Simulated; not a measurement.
# Sr₅Bi₃ seen along its three axes

Sr₅Bi₃, orthorhombic, space group Pnma (No. 62), a = 13.722 Å, b = 10.258 Å and c = 8.909 Å. Cell and atoms were relaxed with r²SCAN.

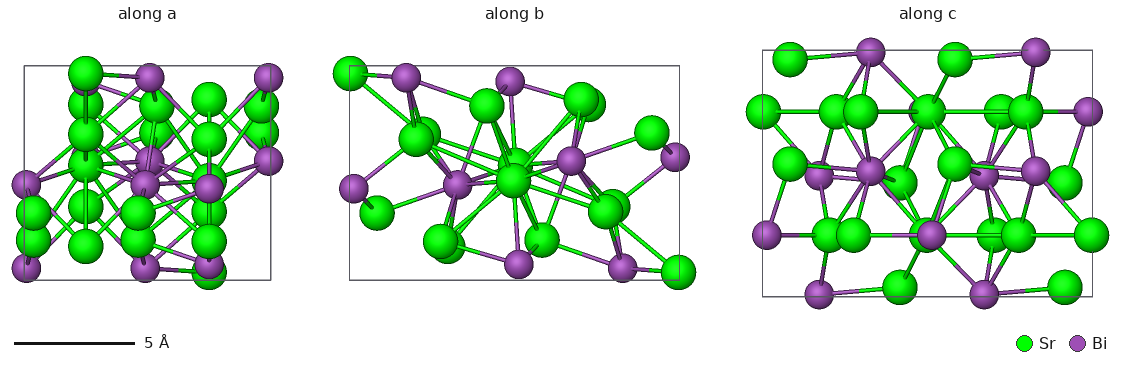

All three outlines are rectangles: b and c (10.26 by 8.91 Å) down a, a and c (13.72 by 8.91 Å) down b and a and b (13.72 by 10.26 Å) down c.

The run says nothing on whether this crystal structure is the stable one.

The run (cell relaxation, r2SCAN, Sr5Bi3, 32 atoms, k-mesh 3×4×5, cutoff 500 eV) took 18 min on 4 threads of Arm Neoverse V2, shared host.
